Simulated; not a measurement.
# KI: from ε₂ to the dielectric constant ε∞

KI (space group Fm3̄m, No. 225), with a = 7.066 Å. The run used r²SCAN, for independent particles, on a mesh of 6 × 6 × 6 k-points, with Gaussian lines of 0.17 eV full width.

By the Kramers–Kronig relation, ε₂ at all energies fixes ε₁ at zero, which with the ions held still is ε∞.

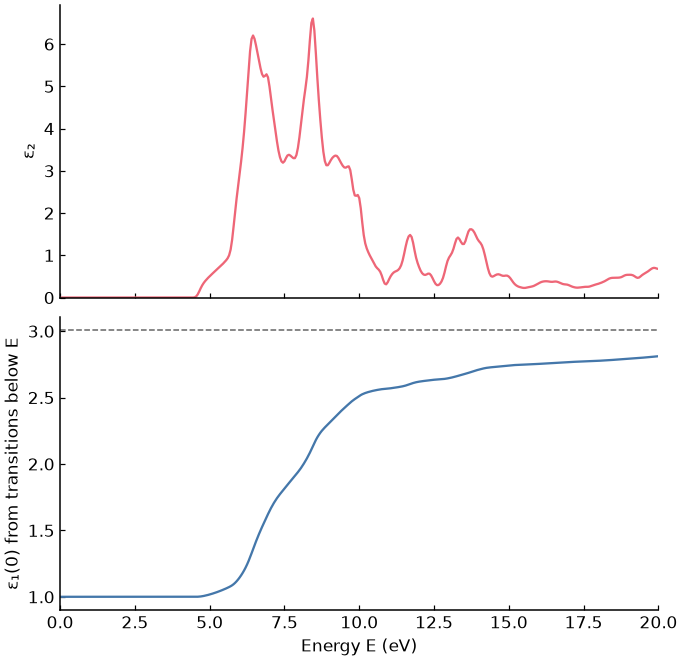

The lower curve adds up the transitions by ε₁(0) = 1 + (2/π) ∫ ε₂(E)/E dE, from zero to the energy on the axis. The dashed line marks where the run's own curve of ε₁ starts, 3.00. Half of what exceeds 1 is reached at 8.1 eV; transitions above 10 eV add 0.49. The integral ends at 2.81; the missing 0.19 belongs to transitions beyond the plot. Weighted with E instead of 1/E, the same integral counts electrons: up to 20 eV it comes to 9.2 electrons for each KI.

Local fields, left out here, as a rule lower ε∞. The attraction between electron and hole is left out; with a gap this wide it binds excitons that shape the first part of a measured spectrum. Since r²SCAN tends to underestimate gaps, a measured ε∞ is probably lower. Spin–orbit coupling, sizeable for I, isn't included.

Unless a measurement is named, the values are calculated.

Measured cost: 7.5 s on 4 threads of Intel Xeon Platinum 8488C (Sapphire Rapids), shared host (SCF and optical response, r2SCAN, KI, 2 atoms, k-mesh 6×6×6, cutoff 500 eV, dense mesh 6×6×6).
